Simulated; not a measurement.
## KTaO3 (Pm-3m): mode 13 T1u against volume, fitted and tested on a withheld row

System: KTaO3 (Pm-3m), 3 O, 1 K and 1 Ta in the cell. From the study “KTaO3 (Pm-3m): zone-centre modes under pressure”.

Method: DFT PBE, scalar-relativistic, plane waves, PAW; PAW set soft_1. Settings shared by all rows: cutoff 420 eV, 8×8×8 k-mesh. These are harmonic frequencies at zero temperature: anharmonic shifts, linewidths and thermal expansion are left out. Spin-orbit coupling is left out, which can matter for the heavy elements here. Only the zone centre was solved, so an instability at another wavevector cannot show here.

Without the LO-TO term; each mode is tracked from rest by its pattern, and modes that stay within 0.3 cm⁻¹ of each other stand once; imaginary frequencies occur in the series; shape and atoms are relaxed in each cell where symmetry leaves them free.

Results; the value marked ? is withheld:

```csv
volume (Å³/atom),mode 13 T1u (cm⁻¹)
11.722,658.7
11.982,622.6
12.243,588.8
12.503,557.6
12.764,529.3
12.894,516.3
13.024,504.1
13.284,?
13.545,463.4
13.805,447.6
```

**Question.** What mode 13 T1u should the row at volume = 13.284 Å³/atom hold? Fit a suitable law to the other rows.

**Law.** A mode obeys ln ω = const − γ ln V where its Grüneisen parameter γ is constant; over this range γ drifts, so a cubic in u = ln(V/12.894) is fitted. In symbols, ln ω = c0 + c1 u + c2 u² + c3 u³, with mode 13 T1u in cm⁻¹.

**Fit.** Least squares on 9 rows gives c0 = 6.2468, c1 = -2.4105, c2 = 3.3548 and c3 = 19.2662.

```csv
volume (Å³/atom),ln ω,computed,fit,computed − fit
11.722,6.4903,658.7,658.72,-0.02
11.982,6.4339,622.6,622.71,-0.11
12.243,6.3781,588.8,588.75,0.05
12.503,6.3236,557.6,557.60,0.00
12.764,6.2716,529.3,529.30,0.00
12.894,6.2467,516.3,516.36,-0.06
13.024,6.2228,504.1,504.20,-0.10
13.545,6.1386,463.4,463.36,0.04
13.805,6.1039,447.6,447.65,-0.05
```

At u = 0 the slope gives γ = −c1 = 2.41, and γ changes by −2 c2 = -6.71 per unit of ln V.

**Prediction.** At volume = 13.284 Å³/atom, the fit gives ln ω = 6.1785, so the law predicts 482.25 cm⁻¹. The computed value is 482.1 cm⁻¹, 0.15 below the prediction (under 0.1 % of it). The row lies between fitted rows, so this is an interpolation.

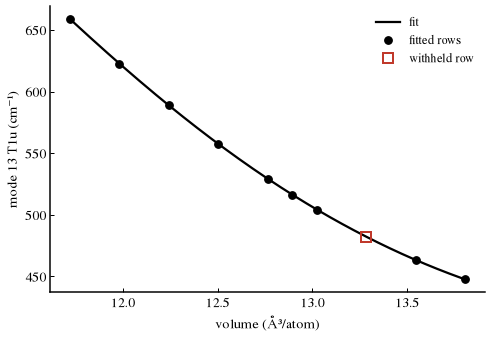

The rows, the fitted law and the withheld row.

Measured cost of this study's runs, whether or not they are used above (PBE, KTaO3, 5 atoms, k-mesh 8×8×8, cutoff 420 eV), all on 4 threads of Intel Xeon Platinum 8259CL at 2.50GHz (Skylake/Cascade Lake), shared host:

| run | runs | wall time |
| --- | --- | --- |
| cell relaxation | 2 | 3.7 to 8.7 s each |
| DFPT phonons and Raman tensors | 1 | 2.2 min |
| SCF | 9 | 1.1 to 1.8 s each |
| DFPT phonons | 9 | 55 to 69 s each |

[Logs are printed without paths, hosts, clocks, repeated set-up lines and the standing remarks that a program may print on its own settings, such as how far it seeks lower states.]

[Hosts, paths, dates, database ids (printed as entryN), source tags and the programs' standing remarks are cut or masked in the printed files.]
